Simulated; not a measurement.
Run report: BaTiO3, geometry relaxation (part 1 of 3)

System: BaTiO3 (30 atoms in the cell).
Method: DFT PBEsol, scalar-relativistic, plane waves, PAW, no spin polarisation.

The structure derives from a Materials Project entry. It belongs to a series of runs on one base structure; here: the perfect supercell shaken and relaxed.

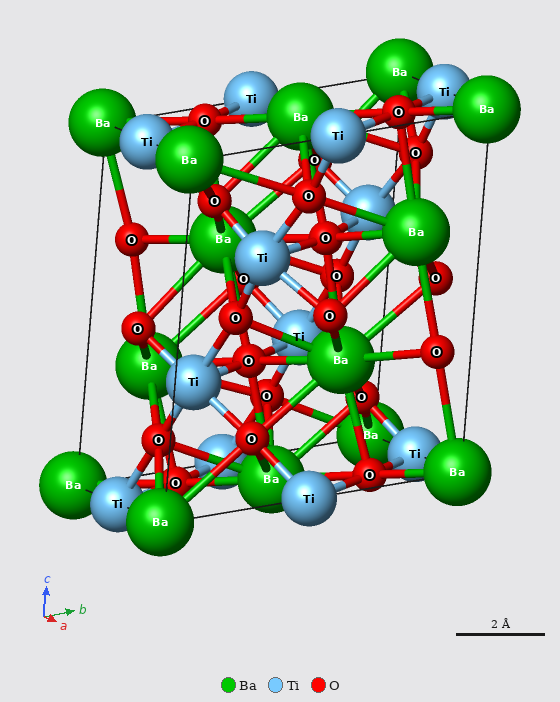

The structure as given in the input (ball-and-stick view of the cell of the calculation, seen slightly off an axis). An atom can appear more than once, as a periodic image.

The input:
```yaml
crystal:
  lattice:
    - [3.9499157002, 0.0, -5.6773130363]
    - [-3.9499157002, 0.0, -5.6773130363]
    - [0.0, 8.4853545153, -2.8386565182]
  atoms:
    - { symbol: Ba, position: [0.3197177769, 0.3328970292, 0.6672249267] }
    - { symbol: Ba, position: [0.1594250298, 0.1652397584, 0.3257566242] }
    - { symbol: Ba, position: [0.9959660305, 0.9884896551, 1.0036280319] }
    - { symbol: Ba, position: [0.8276466961, 0.8331152812, 0.6700770508] }
    - { symbol: Ba, position: [0.6634078197, 0.6621095496, 0.3243106862] }
    - { symbol: Ba, position: [0.4908114348, 0.5109971449, -0.0015377438] }
    - { symbol: Ti, position: [0.8363492647, 0.3139924161, 0.6704137569] }
    - { symbol: Ti, position: [0.6548965949, 0.1686263371, 0.3295059008] }
    - { symbol: Ti, position: [0.4962112681, 0.9927355912, 1.0012173381] }
    - { symbol: Ti, position: [0.3257368315, 0.818763713, 0.6745951134] }
    - { symbol: Ti, position: [0.1513053137, 0.6715304954, 0.3326443973] }
    - { symbol: Ti, position: [1.0048467196, 0.4873574464, 1.0008148928] }
    - { symbol: O, position: [0.677812445, 0.1833317528, 0.8299922718] }
    - { symbol: O, position: [0.5045827782, 0.0117061167, 0.484466899] }
    - { symbol: O, position: [0.3380226428, 0.8451856037, 0.1634243326] }
    - { symbol: O, position: [0.17618566, 0.6692210738, 0.8245054264] }
    - { symbol: O, position: [0.0048123736, 0.5094504602, 0.5020184427] }
    - { symbol: O, position: [0.8343968485, 0.3296921345, 0.1707154655] }
    - { symbol: O, position: [0.7480041772, 0.2659670918, 0.5033382336] }
    - { symbol: O, position: [0.5899455385, 0.0847538206, 0.1744914619] }
    - { symbol: O, position: [0.4233160696, 0.9342800191, 0.8333109305] }
    - { symbol: O, position: [0.2590336131, 0.7498248245, 0.502622232] }
    - { symbol: O, position: [0.0841836166, 0.5973674041, 0.1749344857] }
    - { symbol: O, position: [0.9116209888, 0.4324621236, 0.8319544757] }
    - { symbol: O, position: [0.5970624515, 0.5972827384, 0.6622525863] }
    - { symbol: O, position: [0.4214542946, 0.424289652, 0.3299775695] }
    - { symbol: O, position: [0.2565596675, 0.2576648312, 0.9983598329] }
    - { symbol: O, position: [0.0746714002, 0.0974387946, 0.6742698184] }
    - { symbol: O, position: [0.9190430133, 0.9105858096, 0.3379104656] }
    - { symbol: O, position: [0.7526577585, 0.764579392, 1.0022176165] }
basis:
  ecutwfc: 420
  xc_grid: 2
kpoints:
  mp_grid: { grid: [2, 2, 2], shift: [0.5, 0.5, 0.5] }
hamiltonian:
  xc: pbesol
scf:
  occupations: { method: gaussian, width: 0.02 }
output:
  forces: true
  stress: false
  eigenvalues: true
relax:
  adjacent_minimum: "off"
  f_tol: 0.03
  max_steps: 25
```

Command:
```bash
dft run input.yaml --threads 8 --pin off --max-ram 16384MiB --backend cpu --events-out ev --progress --plain --runs-dir out
```

The program's output:
```
Engine: dft, aarch64-unknown-linux-gnu
Pseudopotentials: kind: paw
Pseudopotential: Ba, paw, valence charge 10, recommended cutoff 420 eV (normal), Ba.paw
Pseudopotential: Ti, paw, valence charge 12, recommended cutoff 420 eV (normal), Ti.paw
Pseudopotential: O, paw, valence charge 6, recommended cutoff 420 eV (normal), O.paw
Functional definition: PBEsol
  exchange = pbesol_x
  correlation = pbesol_c
Crystal: 30 atoms, lattice volume = 380.567 Å³
Basis set: ecut = 420 eV, 7453 PW (Γ), exchange–correlation on 96×96×120 points (8 copies of the dense FFT grid, shifted against one another)
Bands: 150, of which v1, the nominal top of the filled ones, is band 120 counted from 1 (119 counted from 0)
Symmetry: 1 space group operations
Space group: P1 (ITA 1), of the structure as read, at distance tolerance 7.2e-5 Å
k-points: 4 of 8 (time reversal used)
Non-local potential: Ba, projectors of the file, l = 0: 3, l = 1: 2, l = 2: 2, l = 3: 2
Non-local potential: Ti, projectors of the file, l = 0: 3, l = 1: 2, l = 2: 3, l = 3: 1
Non-local potential: O, projectors of the file, l = 0: 2, l = 1: 2, l = 2: 1
PAW form: soft (Blöchl's): semilocal exchange-correlation on the pseudo side does not see the compensation charge
PAW frozen core: Ba, regenerated for the run's functional, and the local potential with it (the file was generated under x = pbe(κ = 0.804, μ = 0.2195149727645171), c = pbe(β = 0.06672455060314922))
PAW frozen core: Ti, regenerated for the run's functional, and the local potential with it (the file was generated under x = pbe(κ = 0.804, μ = 0.2195149727645171), c = pbe(β = 0.06672455060314922))
PAW frozen core: O, regenerated for the run's functional, and the local potential with it (the file was generated under x = pbe(κ = 0.804, μ = 0.2195149727645171), c = pbe(β = 0.06672455060314922))
PAW one-centre angular grid: Ba, 194 points (default); XC on 64 Gauss nodes
PAW one-centre angular grid: Ti, 590 points (default); XC on 64 Gauss nodes
PAW one-centre angular grid: O, 110 points (default); XC on 64 Gauss nodes
Initial density: superposition of atomic densities (neutral atoms: chi_scale 0, normalization atom), corrected by the library's trained network
Initial wavefunctions: pseudopotential atomic-orbital guess
Functional: x = pbesol(κ = 0.804, μ = 0.12345679012345678), c = pbesol(β = 0.046)
SCF iter   1: F=—  HF=-60163.994477 eV  |F-HF|=—  |Δ(HF+E_count)|=         —  Δρ=1.68e-2  dr2=9.19e-1  ethr=1.77e-3  ⟨swp⟩=6.0  Hψ=2489  notcnv=0  defer=15
preconditioner: auto → Resta (q_TF=auto, 2.527 Å⁻¹)  ε∞=5.8  [insulator: Δε(μ)=1.888 eV  Ē_g=11.986 eV  σ=0.020 eV  W_gap=1.00  n_scr=102 (ndim 8)  ℏωp=26.4 eV  f_vac=0.000  D(μ)=0.00/eV (n_scr^D=0)  ε∞_Penn≈5.8]
SCF iter   2: F=—  HF=-60163.796797 eV  |F-HF|=—  |Δ(HF+E_count)|=   1.98e-1  Δρ=4.11e-3  dr2=7.47e-2  ethr=3.83e-4  ⟨swp⟩=2.0  Hψ=902  notcnv=0  defer=90
SCF iter   3: F=—  HF=-60163.788089 eV  |F-HF|=—  |Δ(HF+E_count)|=   8.71e-3  Δρ=1.30e-3  dr2=6.80e-3  ethr=3.11e-5  ⟨swp⟩=2.0  Hψ=756  notcnv=0  defer=90
SCF iter   4: F=—  HF=-60163.787110 eV  |F-HF|=—  |Δ(HF+E_count)|=   9.79e-4  Δρ=1.63e-4  dr2=9.74e-5  ethr=2.83e-6  ⟨swp⟩=2.0  Hψ=1020  notcnv=0  defer=90
iter 5 did not close the SCF: its close was put off for the readings that it lacked (scf_convergence_deferred on its scf_iter line)
SCF iter   5: F=-60163.787113 eV  HF=-60163.787118 eV  |F-HF|=5.10e-6  |Δ(HF+E_count)|=   7.94e-6  Δρ=5.80e-5  dr2=1.02e-5  ethr=4.06e-8  ⟨swp⟩=2.0  Hψ=990  notcnv=0  defer=90
SCF iter   6: F=-60163.787118 eV  HF=-60163.787118 eV  |F-HF|=6.55e-8  |Δ(HF+E_count)|=   1.00e-7  Δρ=1.34e-5  dr2=7.97e-7  ethr=4.25e-9  ⟨swp⟩=10.0  Hψ=2921  notcnv=0
SCF 1 converged in 6 iterations: F = -60163.787118 eV  dr2 = 7.97e-7
  greatest PAW one-centre occupation: 0.999 electrons in one spin orbital (limit 2), on the Ti atom at site 6 (counted from 0), in its partial waves of l = 0
relax step   1: F+E_penalty+E_count = -60163.78711774 eV  Δ(F+E_penalty+E_count) = +0.000e0 eV  max|allowed force component| = 2.788e0 eV/Å  Δτ_max = 0.0000 Å  (6 SCF iters, dr2 threshold 2.25e-5 eV, accepted)
Initial density: handed on by an earlier stage of this run
Initial wavefunctions: those handed on with the density
iter 1 solved again at ethr=9.00e-4 eV; its pass at ethr=3.10e-3 eV (dr2=2.16e0 eV) is discarded
SCF iter   1: F=—  HF=-60165.038638 eV  |F-HF|=—  |Δ(HF+E_count)|=         —  Δρ=1.52e-2  dr2=2.19e0  ethr=9.00e-4  ⟨swp⟩=1.0  Hψ=2292  notcnv=0  defer=48
preconditioner: auto → Resta (q_TF=auto, 2.527 Å⁻¹)  ε∞=5.8  [insulator: Δε(μ)=2.172 eV  Ē_g=12.076 eV  σ=0.020 eV  W_gap=1.00  n_scr=102 (ndim 8)  ℏωp=26.4 eV  f_vac=0.000  D(μ)=0.00/eV (n_scr^D=0)  ε∞_Penn≈5.8]
SCF iter   2: F=—  HF=-60164.678820 eV  |F-HF|=—  |Δ(HF+E_count)|=   3.60e-1  Δρ=6.35e-3  dr2=5.58e-1  ethr=9.00e-4  ⟨swp⟩=2.0  Hψ=578  notcnv=0  defer=48
SCF iter   3: F=—  HF=-60164.538995 eV  |F-HF|=—  |Δ(HF+E_count)|=   1.40e-1  Δρ=1.41e-3  dr2=2.48e-2  ethr=2.33e-4  ⟨swp⟩=2.0  Hψ=947  notcnv=0  defer=101
SCF iter   4: F=—  HF=-60164.533504 eV  |F-HF|=—  |Δ(HF+E_count)|=   5.49e-3  Δρ=5.23e-4  dr2=1.09e-3  ethr=1.03e-5  ⟨swp⟩=2.0  Hψ=842  notcnv=0  defer=101
SCF iter   5: F=—  HF=-60164.533554 eV  |F-HF|=—  |Δ(HF+E_count)|=   4.91e-5  Δρ=1.15e-4  dr2=4.09e-5  ethr=4.54e-7  ⟨swp⟩=2.0  Hψ=1029  notcnv=0  defer=101
SCF iter   6: F=-60164.533564 eV  HF=-60164.533566 eV  |F-HF|=2.67e-6  |Δ(HF+E_count)|=   1.29e-5  Δρ=4.79e-5  dr2=6.05e-6  ethr=1.71e-8  ⟨swp⟩=11.5  Hψ=2532  notcnv=0
SCF 2 converged in 6 iterations: F = -60164.533564 eV  dr2 = 6.05e-6
  greatest PAW one-centre occupation: 0.999 electrons in one spin orbital (limit 2), on the Ti atom at site 7 (counted from 0), in its partial waves of l = 0
relax step   2: F+E_penalty+E_count = -60164.53356380 eV  Δ(F+E_penalty+E_count) = -7.464e-1 eV  max|allowed force component| = 8.952e-1 eV/Å  Δτ_max = 0.1950 Å  (6 SCF iters, dr2 threshold 1.00e-4 eV, accepted)
iter 1 solved again at ethr=6.09e-4 eV; its pass at ethr=3.10e-3 eV (dr2=1.46e0 eV) is discarded
SCF iter   1: F=—  HF=-60165.224073 eV  |F-HF|=—  |Δ(HF+E_count)|=         —  Δρ=1.25e-2  dr2=1.47e0  ethr=6.09e-4  ⟨swp⟩=1.0  Hψ=2151  notcnv=0  defer=45
preconditioner: auto → Resta (q_TF=auto, 2.527 Å⁻¹)  ε∞=5.8  [insulator: Δε(μ)=2.345 eV  Ē_g=12.082 eV  σ=0.020 eV  W_gap=1.00  n_scr=102 (ndim 8)  ℏωp=26.4 eV  f_vac=0.000  D(μ)=0.00/eV (n_scr^D=0)  ε∞_Penn≈5.8]
SCF iter   2: F=—  HF=-60164.994236 eV  |F-HF|=—  |Δ(HF+E_count)|=   2.30e-1  Δρ=5.84e-3  dr2=4.21e-1  ethr=6.09e-4  ⟨swp⟩=2.5  Hψ=687  notcnv=0  defer=45
SCF iter   3: F=—  HF=-60164.895919 eV  |F-HF|=—  |Δ(HF+E_count)|=   9.83e-2  Δρ=1.20e-3  dr2=1.60e-2  ethr=1.75e-4  ⟨swp⟩=3.8  Hψ=828  notcnv=0  defer=96
SCF iter   4: F=—  HF=-60164.892604 eV  |F-HF|=—  |Δ(HF+E_count)|=   3.31e-3  Δρ=4.57e-4  dr2=7.34e-4  ethr=6.67e-6  ⟨swp⟩=3.0  Hψ=1022  notcnv=0  defer=96
iter 5 did not close the SCF: its close was put off for the readings that it lacked (scf_convergence_deferred on its scf_iter line)
SCF iter   5: F=-60164.892602 eV  HF=-60164.892610 eV  |F-HF|=8.31e-6  |Δ(HF+E_count)|=   6.07e-6  Δρ=8.53e-5  dr2=2.99e-5  ethr=3.06e-7  ⟨swp⟩=2.0  Hψ=982  notcnv=0  defer=96
SCF iter   6: F=-60164.892614 eV  HF=-60164.892615 eV  |F-HF|=1.61e-6  |Δ(HF+E_count)|=   5.14e-6  Δρ=3.61e-5  dr2=3.61e-6  ethr=1.25e-8  ⟨swp⟩=10.8  Hψ=2663  notcnv=0
SCF 3 converged in 6 iterations: F = -60164.892614 eV  dr2 = 3.61e-6
relax step   3: F+E_penalty+E_count = -60164.89261386 eV  Δ(F+E_penalty+E_count) = -3.591e-1 eV  max|allowed force component| = 1.193e-1 eV/Å  Δτ_max = 0.1199 Å  (6 SCF iters, dr2 threshold 5.01e-5 eV, accepted)
SCF iter   1: F=—  HF=-60164.911043 eV  |F-HF|=—  |Δ(HF+E_count)|=         —  Δρ=3.21e-3  dr2=3.12e-2  ethr=3.78e-4  ⟨swp⟩=3.0  Hψ=1080  notcnv=0  defer=101
preconditioner: auto → Resta (q_TF=auto, 2.527 Å⁻¹)  ε∞=5.8  [insulator: Δε(μ)=2.370 eV  Ē_g=12.082 eV  σ=0.020 eV  W_gap=1.00  n_scr=102 (ndim 8)  ℏωp=26.4 eV  f_vac=0.000  D(μ)=0.00/eV (n_scr^D=0)  ε∞_Penn≈5.8]
SCF iter   2: F=—  HF=-60164.904400 eV  |F-HF|=—  |Δ(HF+E_count)|=   6.64e-3  Δρ=1.70e-3  dr2=9.75e-3  ethr=1.30e-5  ⟨swp⟩=2.0  Hψ=711  notcnv=0  defer=101
SCF iter   3: F=—  HF=-60164.901601 eV  |F-HF|=—  |Δ(HF+E_count)|=   2.80e-3  Δρ=1.89e-4  dr2=1.02e-4  ethr=4.06e-6  ⟨swp⟩=2.0  Hψ=885  notcnv=0  defer=101
SCF iter   4: F=—  HF=-60164.901608 eV  |F-HF|=—  |Δ(HF+E_count)|=   6.79e-6  Δρ=5.95e-5  dr2=1.10e-5  ethr=4.24e-8  ⟨swp⟩=2.0  Hψ=937  notcnv=0  defer=101
SCF iter   5: F=—  HF=-60164.901124 eV  |F-HF|=—  |Δ(HF+E_count)|=   4.84e-4  Δρ=1.54e-5  dr2=9.61e-7  ethr=4.59e-9  ⟨swp⟩=2.0  Hψ=979  notcnv=0  defer=101
SCF iter   6: F=—  HF=-60164.901124 eV  |F-HF|=—  |Δ(HF+E_count)|=   2.19e-8  Δρ=5.38e-6  dr2=1.00e-7  ethr=4.17e-11  ⟨swp⟩=12.5  Hψ=2943  notcnv=0
SCF iter   7: F=-60164.901124 eV  HF=-60164.901124 eV  |F-HF|=7.79e-10  |Δ(HF+E_count)|=   1.19e-8  Δρ=1.29e-6  dr2=6.73e-9  ethr=4.17e-11  ⟨swp⟩=4.0  Hψ=1795  notcnv=0
SCF 4 converged in 7 iterations: F = -60164.901124 eV  dr2 = 6.73e-9
  greatest PAW one-centre occupation: 0.999 electrons in one spin orbital (limit 2), on the Ti atom at site 11 (counted from 0), in its partial waves of l = 0
relax step   4: F+E_penalty+E_count = -60164.90112434 eV  Δ(F+E_penalty+E_count) = -8.510e-3 eV  max|allowed force component| = 3.447e-2 eV/Å  Δτ_max = 0.0319 Å  (7 SCF iters, accepted)
SCF iter   1: F=—  HF=-60164.902245 eV  |F-HF|=—  |Δ(HF+E_count)|=         —  Δρ=4.42e-4  dr2=6.79e-4  ethr=2.08e-6  ⟨swp⟩=2.0  Hψ=1103  notcnv=0  defer=101
preconditioner: auto → Resta (q_TF=auto, 2.527 Å⁻¹)  ε∞=5.8  [insulator: Δε(μ)=2.364 eV  Ē_g=12.066 eV  σ=0.020 eV  W_gap=1.00  n_scr=102 (ndim 8)  ℏωp=26.4 eV  f_vac=0.000  D(μ)=0.00/eV (n_scr^D=0)  ε∞_Penn≈5.8]
SCF iter   2: F=—  HF=-60164.902113 eV  |F-HF|=—  |Δ(HF+E_count)|=   1.32e-4  Δρ=2.34e-4  dr2=2.11e-4  ethr=2.83e-7  ⟨swp⟩=1.0  Hψ=692  notcnv=0  defer=101
SCF iter   3: F=—  HF=-60164.902080 eV  |F-HF|=—  |Δ(HF+E_count)|=   3.28e-5  Δρ=2.58e-5  dr2=2.49e-6  ethr=8.79e-8  ⟨swp⟩=2.0  Hψ=709  notcnv=0  defer=101
SCF iter   4: F=—  HF=-60164.901589 eV  |F-HF|=—  |Δ(HF+E_count)|=   4.91e-4  Δρ=9.92e-6  dr2=2.97e-7  ethr=1.04e-9  ⟨swp⟩=2.0  Hψ=957  notcnv=0  defer=101
iter 5 did not close the SCF: its close was put off for the readings that it lacked (scf_convergence_deferred on its scf_iter line)
SCF iter   5: F=-60164.901589 eV  HF=-60164.901589 eV  |F-HF|=9.37e-9  |Δ(HF+E_count)|=   9.10e-9  Δρ=2.35e-6  dr2=2.38e-8  ethr=1.24e-10  ⟨swp⟩=2.0  Hψ=977  notcnv=0  defer=101
SCF iter   6: F=-60164.901589 eV  HF=-60164.901589 eV  |F-HF|=8.59e-10  |Δ(HF+E_count)|=   1.08e-9  Δρ=6.67e-7  dr2=2.02e-9  ethr=9.93e-12  ⟨swp⟩=8.8  Hψ=2228  notcnv=0
SCF 5 converged in 6 iterations: F = -60164.901589 eV  dr2 = 2.02e-9
  greatest PAW one-centre occupation: 0.999 electrons in one spin orbital (limit 2), on the Ti atom at site 8 (counted from 0), in its partial waves of l = 0
relax step   5: F+E_penalty+E_count = -60164.90158892 eV  Δ(F+E_penalty+E_count) = -4.646e-4 eV  max|allowed force component| = 1.325e-3 eV/Å  Δτ_max = 0.0035 Å  (6 SCF iters, accepted)
```

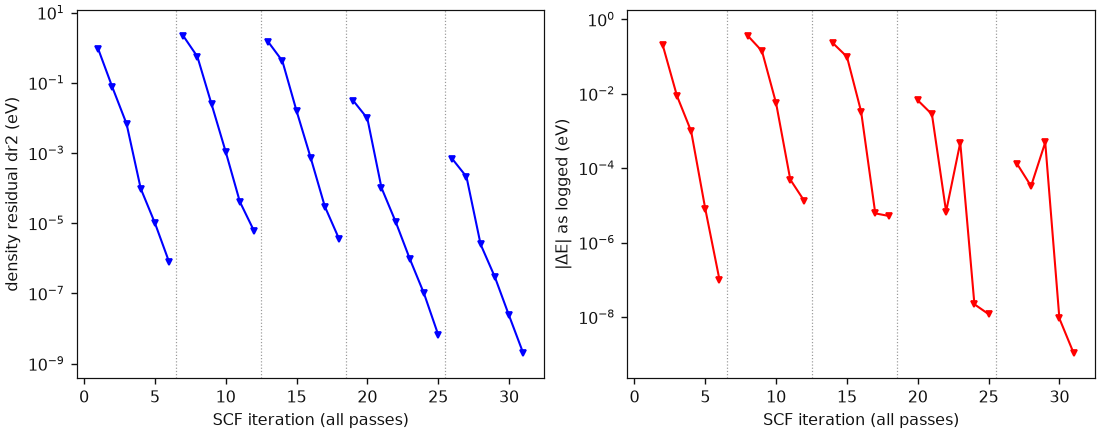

Convergence of the self-consistent field: density residual dr2 and size of the energy change against the SCF iteration. The dotted lines part the SCF passes of the relaxation: geometry steps, rejected trials and re-solves on a re-selected basis. The 5 passes take 6 to 7 iterations each, 31 in all.

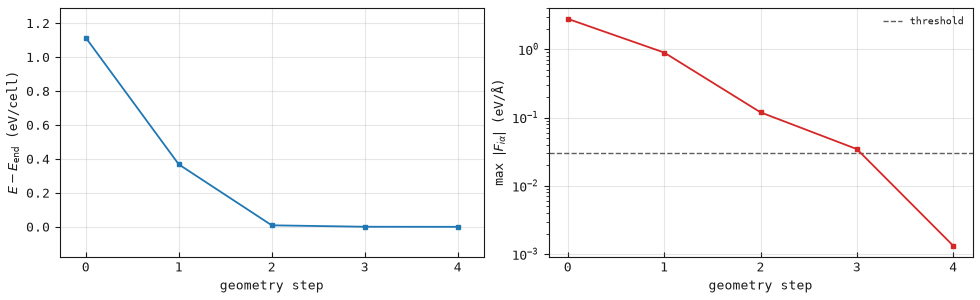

Progress of the relaxation, step by step (the first geometry is step 0 here and step 1 in the log).

Run time: the PBEsol relaxation behind this (30 atoms in its input) took 35 s of wall time on 8 threads of Arm Neoverse V1, with a peak memory of 1.2 GiB. The host was shared, and the program was a development build.
